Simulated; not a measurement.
**ZnH2O2 (model structure): what the settings do to the optical spectrum**

Settings are changed, step by step, from a base run on ZnH2O2 (model structure). The cell was made here by substitution or stacking, whether or not such a phase is known.

Main program and level: unnamed code; DFT, PBE, plane-wave PAW, default files, scalar-relativistic, independent-particle optical response without local fields.

## (1) The structure

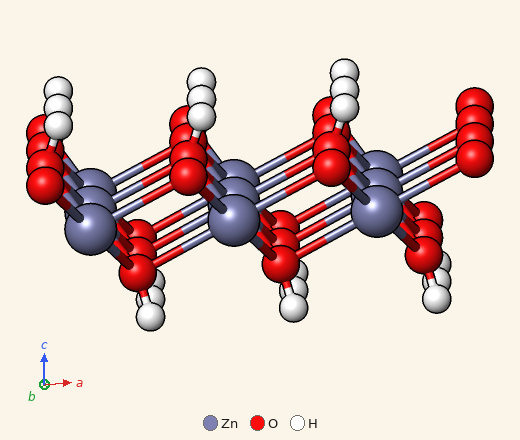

The starting structure, seen nearly edge on (zinc blue, oxygen red, hydrogen white). 3×3×1 cells are drawn. Bonds to atoms that aren't drawn are left out. Some periodic images of atoms are drawn too.

The cell holds 5 atoms: 1 Zn, 2 O and 2 H. Its edges and angles: a = 3.376 Å, b = 3.376 Å, c = 31.558 Å, α = 90.0°, β = 90.0°, γ = 59.1°. All Cd replaced by Zn in a single layer of CdH2O2. Vacuum lies along c. The height across the vacuum is the one that the program set for its solve, not the one typed.

Coordinates:

```cif
data_structure
_symmetry_space_group_name_H-M 'P 1'
_symmetry_Int_Tables_number 1
_cell_length_a 3.3756
_cell_length_b 3.3756
_cell_length_c 31.5585
_cell_angle_alpha 90.000
_cell_angle_beta 90.000
_cell_angle_gamma 59.129
_cell_volume 308.66
loop_
_atom_site_label
_atom_site_type_symbol
_atom_site_fract_x
_atom_site_fract_y
_atom_site_fract_z
_atom_site_occupancy
Zn1 Zn 0.31739 0.32825 0.31878 1
O2 O 0.00000 0.00000 0.35247 1
O3 O 0.64564 0.64564 0.28510 1
H4 H 0.09092 0.91059 0.38024 1
H5 H 0.73504 0.55472 0.25732 1
```

## (2) Relaxation

The structure was built or cut out here, so it is relaxed before any spectrum is computed.

This step: DFT, PBE, plane-wave PAW, default files, scalar-relativistic, relaxation.

Contents of input.yaml:

```yaml
crystal:
  lattice:
    - [3.37562704, 0.0, 0.0]
    - [1.73204295, 2.89739283, 0.0]
    - [0.0, 0.0, 20.12061827]
  atoms:
    - { symbol: Zn, position: [0.31739198, 0.32824498, 0.5] }
    - { symbol: O, position: [0.0, 0.0, 0.55283719] }
    - { symbol: O, position: [0.64563695, 0.64563695, 0.44716281] }
    - { symbol: H, position: [0.09091684, 0.91059284, 0.59639944] }
    - { symbol: H, position: [0.73504411, 0.55472011, 0.40360056] }
  periodic: [true, true, false]
kpoints:
  mp_grid: { grid: [9, 9, 1] }
scf:
  occupations: { method: fermi_dirac, width: 0.05 }
hamiltonian:
  xc: pbe
  pseudopotentials: { kind: paw }
output:
  forces: true
  stress: true
relax:
  f_tol: 0.02
  max_steps: 50
  cell: {}
```

Command:

```console
> dft run input.yaml --threads 4 --pin off --max-ram 8192MiB --backend cpu --events-out ev --progress --plain --runs-dir out
```

Numbers of over 12 decimals in the logs are rounded to 6 here.

Log:

```text
[...]
cell:  # Å, volume = 286.5540 Å³
    - [3.237760, -0.024892, 0]
    - [1.639938, 2.791830, 0]
    - [0, 0, 31.558465]
  atoms:
    - { symbol: Zn, position: [0.357793, 0.287844, 0.318783] }
    - { symbol: O, position: [0.024472, -0.045488, 0.351349] }
    - { symbol: O, position: [0.691125, 0.621165, 0.286218] }
    - { symbol: H, position: [0.024527, 0.954564, 0.381994] }
    - { symbol: H, position: [0.691073, 0.621110, 0.255572] }
[key lines of the parts left out:]
SCF converged after 6 iterations
Free energy (F): -4486.219467 eV
Fermi energy:    -2.754017 eV
P = ½ c Tr σ = -0.0254 N/m
```

Elapsed: 14 s, on 4 threads of Intel Xeon 6975P-C (Granite Rapids), shared host; peak memory 0.66 GiB.

With the open boundary the program solves in a cell lengthened to 31.6 Å along the normal; volumes below are of that cell.

The steps of the relaxation:

```csv
step,energy less that of the first step (eV),largest force component (eV/Å),volume (Å³)
1,0.0000,2.8441,308.66
2,-0.2237,0.4379,298.52
3,-0.2347,1.6526,286.46
4,-0.2854,0.3727,284.02
5,-0.2927,0.0488,288.53
6,-0.2936,0.0014,287.76
7*,-0.2822,0.0043,287.76
8,-0.2835,0.0001,286.55
9*,-0.2825,0.0003,286.55
```

Relaxation steps marked * repeat the geometry before them on a plane-wave basis chosen anew for their cell, so energy and pressure can jump there.

The run keeps the 2 symmetry operations that it works with, so distortions that break them were not tested.

```csv
cell as run,before,after,change
a (Å),3.376,3.238,-4.1 %
b (Å),3.376,3.238,-4.1 %
γ (°),59.13,60.01,+1.5 %
```

The atoms that moved most (Å, along periodic axes as changes of fractional coordinates times the final cell, across vacuum about the mean position):

```csv
atom,dx,dy,dz,length
H5,-0.033,0.186,-0.055,0.197
H4,-0.143,0.124,0.055,0.197
O3,0.107,-0.069,0.035,0.133
O2,0.005,-0.128,-0.035,0.133
Zn1,0.065,-0.114,0.000,0.131
```

Final coordinates:

```xyz
5
Lattice="3.2378 -0.0249 0.0000 1.6399 2.7918 0.0000 0.0000 0.0000 31.5585" Properties=species:S:1:pos:R:3
Zn    1.6305    0.7947   10.0603
O     0.0046   -0.1276   11.0880
O     3.2564    1.7170    9.0326
H     1.6448    2.6644   12.0552
H     3.2561    1.7168    8.0655
```

The relaxation ends with a largest force component of 3.4e-4 eV/Å.

## (3) Spectrum

The spectrum is a sum over vertical transitions between filled and empty bands at the fixed density, so many empty bands are needed.

This step: DFT, PBE, plane-wave PAW, default files, scalar-relativistic, independent-particle optical response without local fields.

Contents of input.yaml:

```yaml
crystal:
  lattice:
    - [3.2377604802, -0.0248922568, 0.0]
    - [1.6399375588, 2.7918304666, 0.0]
    - [0.0, 0.0, 18.99]
  atoms:
    - { symbol: Zn, position: [0.3577933323, 0.2878436197, 0.5] }
    - { symbol: O, position: [0.0244717126, -0.0454879053, 0.5541185915] }
    - { symbol: O, position: [0.6911248573, 0.6211652394, 0.4458814085] }
    - { symbol: H, position: [0.0245269761, 0.9545639503, 0.6050471794] }
    - { symbol: H, position: [0.6910730017, 0.6211099759, 0.3949528206] }
kpoints:
  mp_grid: { grid: [9, 9, 1] }
scf:
  occupations: { method: fixed }
hamiltonian:
  xc: pbe
  pseudopotentials: { kind: paw }
output:
  optics:
    e_range: [0, 15]
    de: 0.05
    sigma: 0.1
    nscf_kmesh: { grid: [15, 15, 1] }
    bands: { spectra_wanted_up_to: 15 }
```

Log:

```text
[...]
Crystal: 5 atoms, lattice volume = 172.431 Å³
Basis set: ecut = 420 eV, 3447 PW (Γ)
Bands: 18, of which v1, the nominal top of the filled ones, is band 13 counted from 1 (12 counted from 0)
[...]
k-points: 25 of 81
[...]
SCF 1 converged in 9 iterations: F = -4486.219474 eV  dr2 = 6.29e-12
[...]
SCF converged after 9 iterations
Free energy (F): -4486.219474 eV
[...]
Fermi energy:    -2.035763 eV
[...]
(head of the table of spectra)
# eps_inf(xx yy zz) = 1.622141 1.622169 1.559125
# eps_inf_bands = all
# eps_inf_summed_bands(xx yy zz) = 1.569630 1.569657 1.517155
# eps_inf_completed(xx yy zz) = 1.622141 1.622169 1.559125
# k_sum = mesh_cells
# eps2_relative_error = 0.0013
# eps_inf_relative_error = 0.0047
# f_sum_n_eff(xx yy zz) = 8.598854 8.598830 10.633754 of n_electrons = 26.000000
# f_sum_n_eff_momentum_only(xx yy zz) = 8.287165 8.286822 10.207848
# n_bands = 49
# n_bands_set_by = photon_energy
# valid_up_to_ev = 20.834481
# evaluated_top_ev = 42.950000
# all_electron_strengths = true
# band_completion = completed
# lanczos_steps = 9
# wanted_up_to_ev = 15.000000
# change_inside_cells = 0.0008 (estimated)
```

Run time: 11 s. Hardware: 4 threads; peak memory 1.2 GiB; 42 s of CPU time.

Numbers from this step:

```
static polarisability along x                         : 0.9402 Å
onset (0.5 % absorbance, or the direct gap if higher) : 3.105 eV
strongest absorbance peak                             : 14.24 eV
peak absorbance                                       : 11.39 %
least direct gap on the mesh                          : 2.366 eV
bands summed                                          : 49
spectra valid up to                                   : 20.83 eV
program's estimate of the k-sum error in Im epsilon   : 0.13 %
electrons in the f-sum                                : 8.599
```

The absorbance of the free sheet, E ∥ x or y has structure finer than the step of the table below, so its rows give means over 0.5 eV, whole bins alone (the curve runs from 0 to 15 eV). Peaks (eV: height): 9.35: 6.49, 10.90: 6.25, 14.25: 11.4, 14.90: 10.1.

The absorbance of the free sheet, E ∥ x or y by photon energy; means over each step:

```csv
photon energy (eV),"absorbance of the free sheet, E ∥ x or y (%)"
2.0,6.6e-5
2.5,0.0822
3.0,0.410
3.5,1.89
4.0,1.57
4.5,1.19
5.0,1.31
5.5,1.49
6.0,1.71
6.5,2.49
7.0,2.97
7.5,3.10
8.0,3.54
8.5,5.03
9.0,5.92
9.5,5.96
10.0,5.61
10.5,5.20
11.0,5.84
11.5,5.32
12.0,4.89
12.5,6.10
13.0,6.25
13.5,7.26
14.0,8.66
14.5,8.95
```

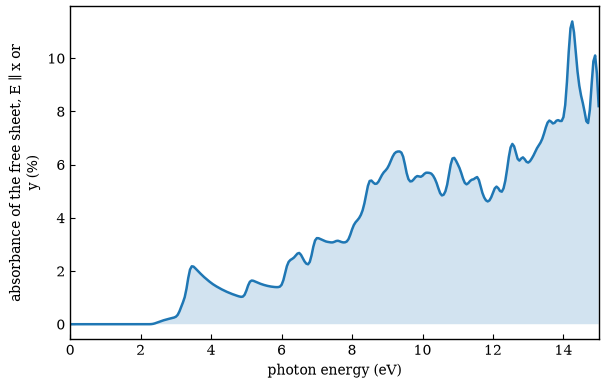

Absorbance of the free sheet, E ∥ x or y, plotted against photon energy.

## (4) Cutoff, 600 eV

The plane-wave cutoff bounds the basis of the wave functions.

Edit input.yaml of step 3 so:

```diff
@@ -18,2 +18,4 @@
   pseudopotentials: { kind: paw }
+basis:
+  ecutwfc: 600
 output:
```

Log:

```text
[...]
Crystal: 5 atoms, lattice volume = 172.431 Å³
Basis set: ecut = 600 eV, 5835 PW (Γ)
Bands: 18, of which v1, the nominal top of the filled ones, is band 13 counted from 1 (12 counted from 0)
[...]
k-points: 25 of 81
[...]
SCF 1 converged in 9 iterations: F = -4486.244403 eV  dr2 = 6.42e-12
[...]
SCF converged after 9 iterations
Free energy (F): -4486.244403 eV
[...]
Fermi energy:    -2.036922 eV
[...]
(head of the table of spectra)
# eps_inf(xx yy zz) = 1.621893 1.621913 1.559094
# eps_inf_bands = all
# eps_inf_summed_bands(xx yy zz) = 1.569371 1.569390 1.517121
# eps_inf_completed(xx yy zz) = 1.621893 1.621913 1.559094
# k_sum = mesh_cells
# eps2_relative_error = 0.0014
# eps_inf_relative_error = 0.0047
# f_sum_n_eff(xx yy zz) = 8.601474 8.601532 10.637138 of n_electrons = 26.000000
# f_sum_n_eff_momentum_only(xx yy zz) = 8.285863 8.285511 10.205289
# n_bands = 49
# n_bands_set_by = photon_energy
# valid_up_to_ev = 20.843901
# evaluated_top_ev = 42.950000
# all_electron_strengths = true
# band_completion = completed
# lanczos_steps = 11
# wanted_up_to_ev = 15.000000
# change_inside_cells = 0.0008 (estimated)
```

Elapsed: 20 s, on 4 threads; peak memory 1.5 GiB; 75 s of CPU time.

Numbers from this step:

```
static polarisability along x                         : 0.9398 Å
onset (0.5 % absorbance, or the direct gap if higher) : 3.108 eV
strongest absorbance peak                             : 14.25 eV
peak absorbance                                       : 11.38 %
least direct gap on the mesh                          : 2.369 eV
spectra valid up to                                   : 20.84 eV
program's estimate of the k-sum error in Im epsilon   : 0.14 %
electrons in the f-sum                                : 8.601
```

The absorbance of the free sheet has structure finer than the step of the table below, so its rows give means over 1 eV, whole bins alone (the curve runs from 0 to 15 eV). Peaks (eV: height): base run 9.3: 6.49, 10.9: 6.25, 14.2: 11.4, 14.9: 10.1; cutoff, 600 eV 9.3: 6.50, 10.9: 6.26, 14.2: 11.4, 14.9: 10.1.

The runs together. The absorbance of the free sheet by photon energy; means over each step:

```csv
photon energy (eV),base run (%),"cutoff, 600 eV (%)"
1,0,0
2,0.00723,0.00700
3,0.684,0.680
4,1.60,1.60
5,1.32,1.32
6,1.85,1.85
7,2.87,2.86
8,3.73,3.73
9,5.89,5.89
10,5.52,5.53
11,5.53,5.53
12,5.18,5.18
13,6.49,6.49
14,8.71,8.72
```

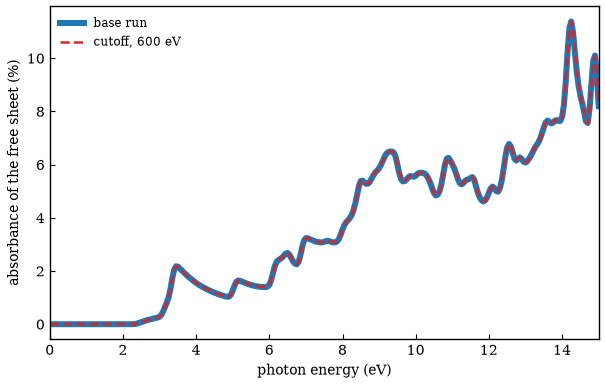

Absorbance of the free sheet, plotted against photon energy.

The static polarisability stays at 0.940 Å, the least direct gap stays at 2.37 eV and the onset stays at 3.11 eV, at 1.7 times the base run's time.

## (5) Functional PBEsol

The cell stays as it is, so only the potential changes with the functional.

This step: DFT, PBEsol, plane-wave PAW, default files, scalar-relativistic, independent-particle optical response without local fields.

Edit input.yaml of step 4 so:

```diff
@@ -16,6 +16,4 @@
 hamiltonian:
-  xc: pbe
+  xc: pbesol
   pseudopotentials: { kind: paw }
-basis:
-  ecutwfc: 600
 output:
```

Log:

```text
[...]
Crystal: 5 atoms, lattice volume = 172.431 Å³
Basis set: ecut = 420 eV, 3447 PW (Γ)
Bands: 18, of which v1, the nominal top of the filled ones, is band 13 counted from 1 (12 counted from 0)
[...]
k-points: 25 of 81
[...]
SCF 1 converged in 10 iterations: F = -4434.438883 eV  dr2 = 1.39e-13
[...]
SCF converged after 10 iterations
Free energy (F): -4434.438883 eV
[...]
Fermi energy:    -2.045470 eV
[...]
(head of the table of spectra)
# eps_inf(xx yy zz) = 1.637459 1.637490 1.561278
# eps_inf_bands = all
# eps_inf_summed_bands(xx yy zz) = 1.585247 1.585277 1.519509
# eps_inf_completed(xx yy zz) = 1.637459 1.637490 1.561278
# k_sum = mesh_cells
# eps2_relative_error = 0.0013
# eps_inf_relative_error = 0.0047
# f_sum_n_eff(xx yy zz) = 8.688433 8.688363 10.697182 of n_electrons = 26.000000
# f_sum_n_eff_momentum_only(xx yy zz) = 8.385248 8.384861 10.267673
# n_bands = 49
# n_bands_set_by = photon_energy
# valid_up_to_ev = 20.829877
# evaluated_top_ev = 42.850000
# all_electron_strengths = true
# band_completion = completed
# lanczos_steps = 9
# wanted_up_to_ev = 15.000000
# change_inside_cells = 0.0008 (estimated)
```

Run time: 11 s. Hardware: 4 threads; peak memory 1.2 GiB.

Numbers from this step:

```
static polarisability along x                         : 0.9633 Å
onset (0.5 % absorbance, or the direct gap if higher) : 3.163 eV
strongest absorbance peak                             : 14.19 eV
peak absorbance                                       : 11.36 %
least direct gap on the mesh                          : 2.394 eV
spectra valid up to                                   : 20.83 eV
program's estimate of the k-sum error in Im epsilon   : 0.13 %
electrons in the f-sum                                : 8.688
```

The absorbance of the free sheet has structure finer than the step of the table below, so its rows give means over 1 eV, whole bins alone (the curve runs from 0 to 15 eV). Peaks (eV: height): base run 9.3: 6.49, 10.9: 6.25, 14.2: 11.4, 14.9: 10.1; functional PBEsol 10.8: 6.36, 14.2: 11.3, 14.8: 9.33.

The runs together. Absorbance of the free sheet against photon energy; means over each step:

```csv
photon energy (eV),base run (%),functional PBEsol (%)
1,0,0
2,0.00723,0.00523
3,0.684,0.616
4,1.60,1.75
5,1.32,1.46
6,1.85,1.94
7,2.87,3.07
8,3.73,3.88
9,5.89,6.02
10,5.52,5.52
11,5.53,5.60
12,5.18,5.42
13,6.49,6.67
14,8.71,9.07
```

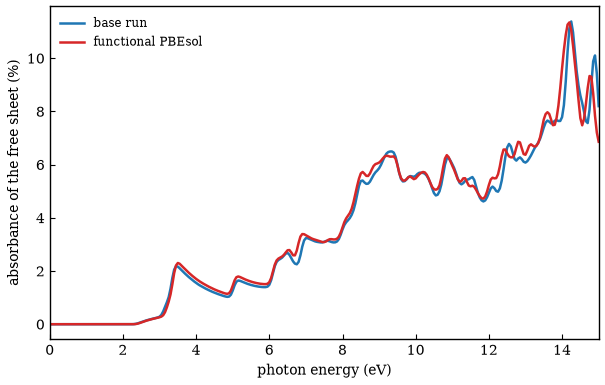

Absorbance of the free sheet against photon energy.

The static polarisability goes from 0.940 to 0.963 Å, the least direct gap goes from 2.37 to 2.39 eV and the onset goes from 3.11 to 3.16 eV, at about the same cost.

## (6) The ladder

Times are for 4 threads of Intel Xeon 6975P-C (Granite Rapids), shared host. Results by setting:

```csv
no.,run,static polarisability along x (Å),"onset (0.5 % absorbance, or the direct gap if higher) (eV)",least direct gap on the mesh (eV),time,memory (GiB)
1,spectrum,0.9402,3.105,2.366,11 s,1.2
2,"cutoff, 600 eV",0.9398,3.108,2.369,20 s,1.5
3,functional PBEsol,0.9633,3.163,2.394,11 s,1.2
```

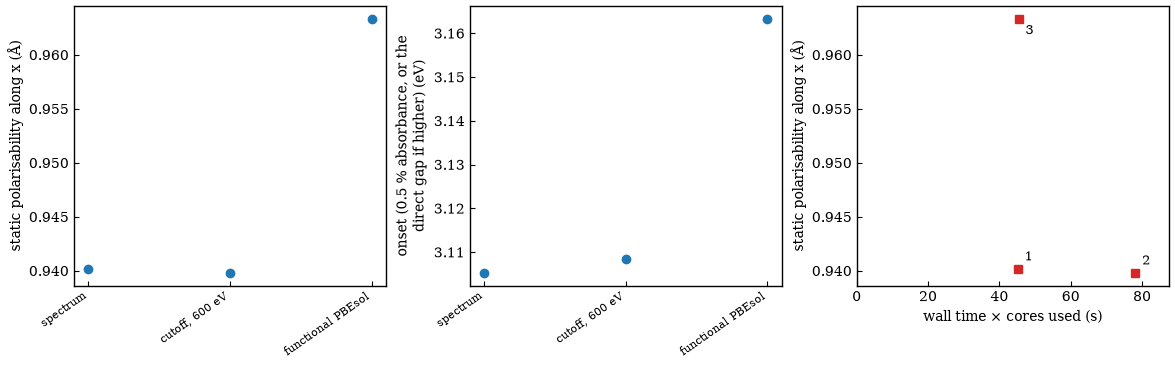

The series as plots; the last panel sets the first result against cost, with the runs numbered as in the table.

## (7) Outcome

```yaml
static_polarisability_along_x: 0.940 Å
onset_0p5_absorbance_or_the_direct_gap_if_higher: 3.11 eV
strongest_absorbance_peak: 14.2 eV
peak_absorbance: 11.4 %
```

In words: The static polarisability moves most in “functional PBEsol” (+2 %). It changes by under 1 % in “cutoff, 600 eV”. The absorbance passes 0.5 % only at 3.11 eV, 0.74 eV above the least direct gap: the lowest transitions are weak or forbidden for this polarisation, or few states take part. Across the runs of step 6 the static polarisability along x runs from 0.940 Å (cutoff, 600 eV) to 0.963 Å (functional PBEsol), while the wall time spans a factor of 1.7. Excitons and phonon-assisted transitions are missing, and so are local fields; PBE gaps are as a rule too small, which pulls the onset down and the polarisability up. In the base run ε includes the program's bounded estimate of what the bands above those summed add. In the base run the cell is 19.0 Å high, and the in-plane polarisability is (ε − 1) times that height over 4π; a run in another cell uses its own height.

[Logs are printed without paths, hosts, clocks, repeated set-up lines and the standing remarks that a program may print on its own settings, such as how far it seeks lower states.]

[Hosts, paths, dates, database ids (printed as entryN), source tags and the programs' standing remarks are cut or masked in the printed files.]
